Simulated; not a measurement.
**CH7ClN2Zr: a spread of methods and bases**

How do the results and run time of CH7ClN2Zr respond when the settings are drawn wide?

Method: the settings change from run to run; program: unnamed code, Gaussian basis.

## (1) The geometry

The geometry comes from an earlier relaxation with PBE0-D4 in a triple-zeta def2 set; it is a stationary point, not always the lowest conformer. Zr takes a core potential in def2 sets; no spin-orbit term is included.

SMILES `[CH3][Zr]([NH2])([NH2])[Cl]`, 12 atoms, charge 0, spin multiplicity 1.

Atoms are counted from 1 here; the program's logs count them from 0.

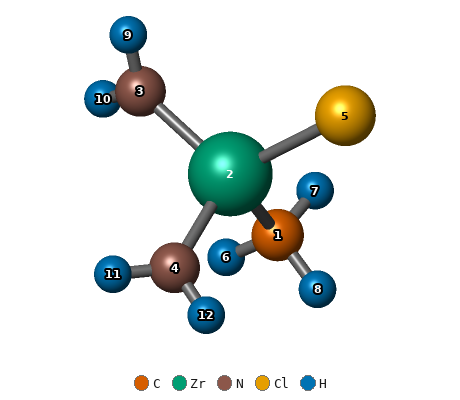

The structure; carbon orange, zirconium teal, nitrogen brown, chlorine amber, hydrogen blue; atoms are numbered from 1 in the order of the file.

As a file:

```tsv
atom	x (Å)	y (Å)	z (Å)
C1	-1.4317	1.1060	0.2639
Zr2	0.4180	0.1029	-0.4470
N3	1.7229	0.0443	1.0931
N4	-0.1618	-1.7926	-0.8396
Cl5	1.1998	1.2185	-2.3946
H6	-1.7730	0.6899	1.2192
H7	-1.2504	2.1784	0.4079
H8	-2.2563	0.9999	-0.4497
H9	2.7286	0.1427	1.0522
H10	1.4418	-0.0071	2.0647
H11	0.1216	-2.6326	-0.3552
H12	-0.7594	-2.0502	-1.6150
```

## (2) r2SCAN/x2c-TZVPPall

Options: multiplicity 3, atoms shaken by 0.03 Å, relativity set to none.

in.yaml

```yaml
crystal:
  periodic: [false, false, false]
  atoms:
    - {symbol: C, position_ang: [-1.475459, 1.100765, 0.318339]}
    - {symbol: Zr, position_ang: [0.399928, 0.095426, -0.438771]}
    - {symbol: N, position_ang: [1.708151, 0.068303, 1.064351]}
    - {symbol: N, position_ang: [-0.195916, -1.727775, -0.823582]}
    - {symbol: Cl, position_ang: [1.211097, 1.238579, -2.402602]}
    - {symbol: H, position_ang: [-1.764549, 0.672057, 1.212057]}
    - {symbol: H, position_ang: [-1.266291, 2.136697, 0.417191]}
    - {symbol: H, position_ang: [-2.271697, 1.046737, -0.431166]}
    - {symbol: H, position_ang: [2.687678, 0.139986, 1.009921]}
    - {symbol: H, position_ang: [1.469496, -0.095054, 2.019074]}
    - {symbol: H, position_ang: [0.103817, -2.613562, -0.343114]}
    - {symbol: H, position_ang: [-0.784765, -2.013246, -1.607772]}
basis:
  gaussian: {orbitals: x2c-TZVPPall}
magnetization: {spin_polarized: true, initial_magnetization: 2}
hamiltonian: {xc: {name: r2SCAN}, pseudopotentials: {relativity: none}}
```

On the command line:

```
$ dft run in.yaml --threads 2 --pin off --events-out ev --progress --plain --max-ram 22528MiB --backend cuda --devices 0, --max-vram 18GiB
```

What it wrote:

```text
Functional definition: r2SCAN
  name "r2SCAN"
  cite "Furness, Kaplan, Ning, Perdew & Sun, J. Phys. Chem. Lett. 11, 8208 (2020) doi:10.1021/acs.jpclett.0c02405"
  cite "Furness, Kaplan, Ning, Perdew & Sun, J. Phys. Chem. Lett. 11, 9248 (2020) doi:10.1021/acs.jpclett.0c03077"
  parent r2scan
  parameter k0 = 0.174
  parameter k1 = 0.065
  parameter a1 = 4.9479
  exchange = r2scan_x(k0 = k0, k1 = k1, a1 = a1)
  correlation = r2scan_c
1739 factors; their error is unknown
mean field evaluation 1: about -112054.2254 eV, gradient 8.6e1 eV
mean field evaluation 2: about -111844.5020 eV, gradient 1.9e2 eV
mean field evaluation 4: about -112077.7645 eV, gradient 4.2e1 eV
mean field evaluation 8: about -112087.8711 eV, gradient 4.4e0 eV
mean field evaluation 16: about -112088.0282 eV, gradient 2.6e-1 eV
mean field evaluation 32: about -112088.0127 eV, gradient 7.9e-4 eV
mean field evaluation 64: about -112085.4015 eV, gradient 1.4e1 eV
mean field evaluation 96: about -112086.9944 eV, gradient 1.1e1 eV
mean field evaluation 128: about -112087.7328 eV, gradient 1.6e0 eV
mean field -112088.01265286 eV, -4119.1584890090 hartree, gradient 4.8e-6 eV, S^2 2.008040; 10 other end points of the search recorded, 0 dependent functions left out
reference -112088.01269558 eV, -4119.1584905788 hartree; 43, 41 occupied and 269, 271 virtual orbitals, 1739 factors
WARN: the results are in doubt because the basis set is contracted for relativity, which is off
Total energy: -112088.01269558 eV, -4119.1584905788 hartree
In doubt: the basis set is contracted for relativity, which is off
```

Wall time 17 s (1 × H100 (card shared with other runs) with 2 threads of AMD EPYC 7R13, shared host); peak host memory 1.2 GiB.

⟨S²⟩ 2.008. The log holds a warning on this run.

## (3) SVWN5/def2-mTZVP

Set apart from the defaults: atoms shaken by 0.03 Å.

in.yaml

```yaml
crystal:
  periodic: [false, false, false]
  atoms:
    - {symbol: C, position_ang: [-1.473555, 1.074464, 0.285177]}
    - {symbol: Zr, position_ang: [0.437110, 0.083204, -0.485404]}
    - {symbol: N, position_ang: [1.679820, 0.019792, 1.073562]}
    - {symbol: N, position_ang: [-0.158082, -1.775419, -0.815162]}
    - {symbol: Cl, position_ang: [1.227384, 1.221166, -2.367604]}
    - {symbol: H, position_ang: [-1.829338, 0.702027, 1.192225]}
    - {symbol: H, position_ang: [-1.252396, 2.237535, 0.438378]}
    - {symbol: H, position_ang: [-2.280480, 1.032121, -0.440516]}
    - {symbol: H, position_ang: [2.735529, 0.146354, 1.085557]}
    - {symbol: H, position_ang: [1.440074, -0.019067, 2.083683]}
    - {symbol: H, position_ang: [0.170015, -2.662297, -0.421137]}
    - {symbol: H, position_ang: [-0.787029, -2.069872, -1.601527]}
basis:
  gaussian: {orbitals: def2-mTZVP}
hamiltonian: {xc: {name: SVWN5}}
output: {forces: true}
```

On the command line:

```
$ dft run in.yaml --threads 2 --pin off --events-out ev --progress --plain --max-ram 22528MiB --backend cpu
```

What it wrote:

```text
Functional definition: SVWN5
  name "SVWN5"
  cite "Dirac, Proc. Camb. Phil. Soc. 26, 376 (1930) doi:10.1017/S0305004100016108"
  cite "Slater, Phys. Rev. 81, 385 (1951) doi:10.1103/PhysRev.81.385"
  cite "Vosko, Wilk & Nusair, Can. J. Phys. 58, 1200 (1980) doi:10.1139/p80-159"
  exchange = slater_x
  correlation = vwn5_c
1318 factors; their error is unknown
mean field evaluation 1: about -17829.2422 eV, gradient 1.3e2 eV
mean field evaluation 2: about -17652.6790 eV, gradient 2.6e2 eV
mean field evaluation 4: about -17858.2267 eV, gradient 3.4e1 eV
mean field evaluation 8: about -17861.3107 eV, gradient 6.4e-1 eV
mean field evaluation 16: about -17861.2686 eV, gradient 3.4e-3 eV
mean field -17861.26856449 eV, -656.3895129423 hartree, gradient 7.2e-6 eV, S^2 0.000000; 0 other end points of the search recorded, 0 dependent functions left out
the calculation of the forces begins
reference -17861.26863827 eV, -656.3895156538 hartree; 28, 28 occupied and 105, 105 virtual orbitals, 1318 factors
Total energy: -17861.26863827 eV, -656.3895156538 hartree
Atom 0 at    -1.473555     1.074464     0.285177 Å, force     2.131296     2.585124    -1.643094 eV/Å
Atom 1 at     0.437110     0.083204    -0.485404 Å, force    -1.000577     0.942556     0.914337 eV/Å
Atom 2 at     1.679820     0.019792     1.073562 Å, force     1.912212     0.119353     1.065436 eV/Å
Atom 3 at    -0.158082    -1.775419    -0.815162 Å, force    -0.738074    -1.457689    -1.056203 eV/Å
Atom 4 at     1.227384     1.221166    -2.367604 Å, force     0.182509     0.251787    -0.513357 eV/Å
Atom 5 at    -1.829338     0.702027     1.192225 Å, force    -0.698206    -0.831077     1.929011 eV/Å
Atom 6 at    -1.252396     2.237535     0.438378 Å, force    -0.314836    -1.995248    -0.236540 eV/Å
Atom 7 at    -2.280480     1.032121    -0.440516 Å, force    -0.442306    -0.078460    -0.414977 eV/Å
Atom 8 at     2.735529     0.146354     1.085557 Å, force    -1.265260    -0.127603    -0.356583 eV/Å
Atom 9 at     1.440074    -0.019067     2.083683 Å, force    -0.306925    -0.039158    -0.498732 eV/Å
Atom 10 at     0.170015    -2.662297    -0.421137 Å, force     0.142404     0.110589     0.314201 eV/Å
Atom 11 at    -0.787029    -2.069872    -1.601527 Å, force     0.397763     0.519827     0.496500 eV/Å
Dipole moment:     0.125097    -0.498977     0.420665 e Å
```

Run time: 2.4 s. Hardware: 2 threads of AMD EPYC 7R13, shared host.

Largest force 3.732 eV/Å, dipole 3.19 D.

## (4) rPW86-PBE/def2-TZVPP

Options: D3(BJ) with three-body dispersion.

in.yaml

```yaml
crystal:
  periodic: [false, false, false]
  atoms:
    - {symbol: C, position_ang: [-1.431666, 1.105957, 0.263944]}
    - {symbol: Zr, position_ang: [0.418019, 0.102900, -0.446973]}
    - {symbol: N, position_ang: [1.722871, 0.044293, 1.093113]}
    - {symbol: N, position_ang: [-0.161800, -1.792575, -0.839597]}
    - {symbol: Cl, position_ang: [1.199779, 1.218479, -2.394562]}
    - {symbol: H, position_ang: [-1.773042, 0.689927, 1.219246]}
    - {symbol: H, position_ang: [-1.250418, 2.178385, 0.407877]}
    - {symbol: H, position_ang: [-2.256329, 0.999891, -0.449664]}
    - {symbol: H, position_ang: [2.728618, 0.142681, 1.052168]}
    - {symbol: H, position_ang: [1.441757, -0.007126, 2.064663]}
    - {symbol: H, position_ang: [0.121578, -2.632602, -0.355205]}
    - {symbol: H, position_ang: [-0.759368, -2.050219, -1.615012]}
basis:
  gaussian: {orbitals: def2-TZVPP}
hamiltonian: {xc: {name: rPW86-PBE}, dispersion: d3bjatm}
output: {forces: true}
```

On the command line:

```
$ dft run in.yaml --threads 2 --pin off --events-out ev --progress --plain --max-ram 22528MiB --backend cuda --devices 0, --max-vram 18GiB
```

What it wrote:

```text
Functional definition: rPW86-PBE
  name "rPW86-PBE"
  cite "Murray, Lee & Langreth, J. Chem. Theory Comput. 5, 2754 (2009) doi:10.1021/ct900365q"
  cite "Perdew, Burke & Ernzerhof, Phys. Rev. Lett. 77, 3865 (1996) doi:10.1103/PhysRevLett.77.3865"
  parent pbe
  exchange = rpw86_x
  correlation = pbe_c
1509 factors; their error is unknown
mean field evaluation 1: about -17929.4529 eV, gradient 1.3e2 eV
mean field evaluation 2: about -17733.6676 eV, gradient 2.8e2 eV
mean field evaluation 4: about -17959.1339 eV, gradient 4.0e1 eV
mean field evaluation 8: about -17963.3842 eV, gradient 9.5e-1 eV
mean field evaluation 16: about -17963.3679 eV, gradient 1.2e-3 eV
mean field -17963.36788416 eV, -660.1415937348 hartree, gradient 2.1e-5 eV, S^2 0.000000; 0 other end points of the search recorded, 0 dependent functions left out
the calculation of the forces begins
reference -17963.36806268 eV, -660.1416002953 hartree; 28, 28 occupied and 261, 261 virtual orbitals, 1509 factors
Total energy: -17963.64095267 eV, -660.1516288174 hartree
Atom 0 at    -1.431666     1.105957     0.263944 Å, force    -0.186701     0.090845     0.068838 eV/Å
Atom 1 at     0.418019     0.102900    -0.446973 Å, force    -0.001384     0.276089    -0.144299 eV/Å
Atom 2 at     1.722871     0.044293     1.093113 Å, force     0.142205    -0.034164     0.151459 eV/Å
Atom 3 at    -0.161800    -1.792575    -0.839597 Å, force    -0.079952    -0.231613    -0.007701 eV/Å
Atom 4 at     1.199779     1.218479    -2.394562 Å, force     0.110106     0.171107    -0.296425 eV/Å
Atom 5 at    -1.773042     0.689927     1.219246 Å, force    -0.037416    -0.036033     0.087757 eV/Å
Atom 6 at    -1.250418     2.178385     0.407877 Å, force     0.019119     0.094173     0.011889 eV/Å
Atom 7 at    -2.256329     0.999891    -0.449664 Å, force    -0.081344    -0.008089    -0.060137 eV/Å
Atom 8 at     2.728618     0.142681     1.052168 Å, force     0.264759     0.025076     0.019954 eV/Å
Atom 9 at     1.441757    -0.007126     2.064663 Å, force    -0.049816    -0.012415     0.263184 eV/Å
Atom 10 at     0.121578    -2.632602    -0.355205 Å, force     0.050885    -0.243185     0.103398 eV/Å
Atom 11 at    -0.759368    -2.050219    -1.615012 Å, force    -0.150461    -0.091792    -0.197916 eV/Å
Dipole moment:     0.046228    -0.398580     0.439919 e Å
```

It took 3.1 s on 1 × H100 (card shared with other runs) with 2 threads of AMD EPYC 7R13, shared host; peak host memory 0.93 GiB.

Largest force 0.360 eV/Å, dipole 2.86 D.

## (5) SVWN5/def2-TZVP

Set apart from the defaults: density fitting with def2-universal-jkfit, the search for lower states set to full.

Changes to in.yaml since step 4:

```diff
@@ -16,4 +16,4 @@
 basis:
-  gaussian: {orbitals: def2-TZVPP}
-hamiltonian: {xc: {name: rPW86-PBE}, dispersion: d3bjatm}
-output: {forces: true}
+  gaussian: {orbitals: def2-TZVP, fitting: {mean_field: def2-universal-jkfit}}
+hamiltonian: {xc: {name: SVWN5}}
+scf: {lower_state_search: full}
```

On the command line:

```
$ dft run in.yaml --threads 2 --pin off --events-out ev --progress --plain --max-ram 22528MiB --backend cpu
```

What it wrote:

```text
Functional definition: SVWN5
  name "SVWN5"
  cite "Dirac, Proc. Camb. Phil. Soc. 26, 376 (1930) doi:10.1017/S0305004100016108"
  cite "Slater, Phys. Rev. 81, 385 (1951) doi:10.1103/PhysRev.81.385"
  cite "Vosko, Wilk & Nusair, Can. J. Phys. 58, 1200 (1980) doi:10.1139/p80-159"
  exchange = slater_x
  correlation = vwn5_c
738 factors; integrals over basis functions are off by at most 9.2e-1 eV
mean field evaluation 1: about -17830.1534 eV, gradient 1.3e2 eV
mean field evaluation 2: about -17830.1548 eV, gradient 1.3e2 eV
mean field evaluation 4: about -17849.0039 eV, gradient 6.8e1 eV
mean field evaluation 8: about -17862.4969 eV, gradient 1.5e0 eV
mean field evaluation 16: about -17862.5025 eV, gradient 3.0e-4 eV
mean field evaluation 32: about -17807.3278 eV, gradient 9.3e1 eV
mean field evaluation 64: about -17862.5025 eV, gradient 1.8e-4 eV
mean field evaluation 96: about -17862.5025 eV, gradient 6.4e-2 eV
mean field -17862.50246400 eV, -656.4348579130 hartree, gradient 3.2e-5 eV, S^2 0.000000; 3 other end points of the search recorded, 0 dependent functions left out
reference -17862.50254064 eV, -656.4348607293 hartree; 28, 28 occupied and 184, 184 virtual orbitals, 738 factors
Total energy: -17862.50254064 eV, -656.4348607293 hartree
```

Run time: 6.5 s. Hardware: 2 threads of AMD EPYC 7R13, shared host.

## (6) PBE-QIDH/ANO-RCC-VTZP

Changes to in.yaml since step 5:

```diff
@@ -16,4 +16,4 @@
 basis:
-  gaussian: {orbitals: def2-TZVP, fitting: {mean_field: def2-universal-jkfit}}
-hamiltonian: {xc: {name: SVWN5}}
-scf: {lower_state_search: full}
+  gaussian: {orbitals: ANO-RCC-VTZP}
+hamiltonian: {xc: {name: PBE-QIDH}}
+output: {forces: true}
```

On the command line:

```
$ dft run in.yaml --threads 2 --pin off --events-out ev --progress --plain --max-ram 22528MiB --backend cuda --devices 0, --max-vram 18GiB
```

What it wrote:

```text
Functional definition: PBE-QIDH
  name "PBE-QIDH"
  cite "Brémond, Sancho-García, Pérez-Jiménez & Adamo, J. Chem. Phys. 141, 031101 (2014) doi:10.1063/1.4890314"
  cite "Perdew, Burke & Ernzerhof, Phys. Rev. Lett. 77, 3865 (1996) doi:10.1103/PhysRevLett.77.3865"
  parameter a = 3^(-1/3)
  parameter c = 1/3
  exchange = (1 - a)*pbe_x + a*exact_x
  correlation = (1 - c)*pbe_c + c*(mp2_os + mp2_ss)
1820 factors; integrals over basis functions are off by at most 1.2e-3 eV
mean field evaluation 1: about -114562.6589 eV, gradient 7.5e1 eV
mean field evaluation 2: about -114562.8152 eV, gradient 7.5e1 eV
mean field evaluation 4: about -114573.6193 eV, gradient 9.6e0 eV
mean field evaluation 8: about -114573.8403 eV, gradient 6.5e-1 eV
mean field evaluation 16: about -114573.8417 eV, gradient 5.7e-4 eV
mean field -114573.84165797 eV, -4210.5110199912 hartree, gradient 2.5e-6 eV, S^2 0.000000; 0 other end points of the search recorded, 0 dependent functions left out
22 core orbitals not correlated: weight in the atoms' cores, before any rotation towards them, 1.000 or more for the frozen orbitals, at most 0.000 for the correlated occupied ones
reference -114573.84167781 eV, -4210.5110207203 hartree; 20, 20 occupied and 248, 248 virtual orbitals, 1820 factors
second order -37.16642718 eV of doubles, -0.00000000 eV of singles
the calculation of the forces begins
Total energy: -114586.23048687 eV, -4210.9663010558 hartree
Relativity: scalar
Atom 0 at    -1.431666     1.105957     0.263944 Å, force    -0.057941     0.050338     0.031060 eV/Å
Atom 1 at     0.418019     0.102900    -0.446973 Å, force     0.003977    -0.106406     0.025857 eV/Å
Atom 2 at     1.722871     0.044293     1.093113 Å, force    -0.009743     0.025422    -0.001716 eV/Å
Atom 3 at    -0.161800    -1.792575    -0.839597 Å, force     0.015663     0.006413    -0.009933 eV/Å
Atom 4 at     1.199779     1.218479    -2.394562 Å, force    -0.041550    -0.060329     0.117594 eV/Å
Atom 5 at    -1.773042     0.689927     1.219246 Å, force     0.056947     0.066896    -0.148218 eV/Å
Atom 6 at    -1.250418     2.178385     0.407877 Å, force    -0.032421    -0.170138    -0.019334 eV/Å
Atom 7 at    -2.256329     0.999891    -0.449664 Å, force     0.132131     0.015655     0.106353 eV/Å
Atom 8 at     2.728618     0.142681     1.052168 Å, force    -0.184848    -0.018997     0.023740 eV/Å
Atom 9 at     1.441757    -0.007126     2.064663 Å, force     0.066454     0.006539    -0.176729 eV/Å
Atom 10 at     0.121578    -2.632602    -0.355205 Å, force    -0.059629     0.148205    -0.095325 eV/Å
Atom 11 at    -0.759368    -2.050219    -1.615012 Å, force     0.110959     0.036401     0.146652 eV/Å
Dipole moment:     0.035935    -0.397947     0.453648 e Å
```

It took 13 s on 1 × H100 (card shared with other runs) with 2 threads of AMD EPYC 7R13, shared host; peak host memory 2.2 GiB.

Largest force 0.189 eV/Å, dipole 2.90 D.

## (7) wB97M-V/def2-TZVPP

Set apart from the defaults: the search for lower states set to off.

Changes to in.yaml since step 6:

```diff
@@ -16,4 +16,5 @@
 basis:
-  gaussian: {orbitals: ANO-RCC-VTZP}
-hamiltonian: {xc: {name: PBE-QIDH}}
+  gaussian: {orbitals: def2-TZVPP}
+hamiltonian: {xc: {name: wB97M-V}}
+scf: {lower_state_search: off}
 output: {forces: true}
```

Same command.

What it wrote:

```text
Functional definition: wB97M-V
  name "wB97M-V"
  cite "Mardirossian & Head-Gordon, J. Chem. Phys. 144, 214110 (2016) doi:10.1063/1.4952647"
  cite "Becke, J. Chem. Phys. 107, 8554 (1997) doi:10.1063/1.475007"
  cite "Vydrov & Van Voorhis, J. Chem. Phys. 133, 244103 (2010) doi:10.1063/1.3521275"
  # Of w^i u^j: cxij and so on, Table III.
  parameter omega = 0.3/bohr
  parameter cx = 0.15
  parameter cx01 = 1.007
  parameter cx10 = 0.259
  parameter css00 = 0.443
  parameter css04 = -1.437
  parameter css10 = -4.535
  parameter css20 = -3.390
  parameter css43 = 4.278
  parameter cos00 = 1.000
  parameter cos10 = 1.358
  parameter cos20 = 2.924
  parameter cos21 = -8.812
  parameter cos60 = -1.390
  parameter cos61 = 9.142
  parameter b = 6.0
  parameter c = 0.01
  gx(w, u) = 1 - cx + cx01*u + cx10*w
  gss(w, u) = css00 + css04*u^4 + css10*w + css20*w^2 + css43*w^4*u^3
  gos(w, u) = cos00 + cos10*w + (cos20 + cos21*u)*w^2 + (cos60 + cos61*u)*w^6
  exchange = spin_sum(e_x_unif_sr(omega)*gx(b97_w, b97_u_x)) + cx*exact_x_sr(omega) + exact_x_lr(omega)
  correlation = spin_sum(e_c_pw_mod_same_spin*gss(b97_w, b97_u_same))
      + integral(e_c_pw_mod_opposite_spin*gos(b97_w_opposite, b97_u_opposite)) + vv10(b, c)
these checks for a lower state are left out or cut short: stability, starts, cluster_reference, orbital_swaps, neighbouring_geometries, increment
1543 factors; their error is unknown
373 factors; integrals over basis functions are off by at most 1.6e-5 eV
mean field evaluation 1: about -17921.9916 eV, gradient 8.5e1 eV
mean field evaluation 2: about -17916.9393 eV, gradient 9.8e1 eV
mean field evaluation 4: about -17936.2000 eV, gradient 3.1e0 eV
mean field evaluation 8: about -17936.2381 eV, gradient 1.1e-1 eV
mean field evaluation 16: about -17936.2632 eV, gradient 4.0e-4 eV
mean field -17936.26321573 eV, -659.1455155423 hartree, gradient 7.5e-6 eV, S^2 0.000000; 0 other end points of the search recorded, 0 dependent functions left out
the calculation of the forces begins
reference -17936.26330856 eV, -659.1455189537 hartree; 28, 28 occupied and 261, 261 virtual orbitals, 1543 factors
Total energy: -17936.26330856 eV, -659.1455189537 hartree
Atom 0 at    -1.431666     1.105957     0.263944 Å, force    -0.036749     0.060043     0.029085 eV/Å
Atom 1 at     0.418019     0.102900    -0.446973 Å, force    -0.061466    -0.040122     0.027107 eV/Å
Atom 2 at     1.722871     0.044293     1.093113 Å, force     0.032713     0.017453     0.038534 eV/Å
Atom 3 at    -0.161800    -1.792575    -0.839597 Å, force    -0.001024    -0.054961    -0.021220 eV/Å
Atom 4 at     1.199779     1.218479    -2.394562 Å, force     0.041292     0.059629    -0.087762 eV/Å
Atom 5 at    -1.773042     0.689927     1.219246 Å, force     0.011563     0.041601    -0.063902 eV/Å
Atom 6 at    -1.250418     2.178385     0.407877 Å, force    -0.042600    -0.072060    -0.000115 eV/Å
Atom 7 at    -2.256329     0.999891    -0.449664 Å, force     0.046613     0.014372     0.055918 eV/Å
Atom 8 at     2.728618     0.142681     1.052168 Å, force    -0.015304    -0.002626     0.034049 eV/Å
Atom 9 at     1.441757    -0.007126     2.064663 Å, force     0.035541    -0.001960    -0.010204 eV/Å
Atom 10 at     0.121578    -2.632602    -0.355205 Å, force    -0.021758     0.002754    -0.025639 eV/Å
Atom 11 at    -0.759368    -2.050219    -1.615012 Å, force     0.011177    -0.024121     0.024149 eV/Å
Dipole moment:     0.052492    -0.398059     0.438851 e Å
Checks for a lower state left out: stability, starts, cluster_reference, orbital_swaps, neighbouring_geometries, increment
```

It took 3.3 s on 1 × H100 (card shared with other runs) with 2 threads of AMD EPYC 7R13, shared host; peak host memory 0.96 GiB.

Largest force 0.114 eV/Å, dipole 2.86 D.

(Continued in part 2 of 2.)
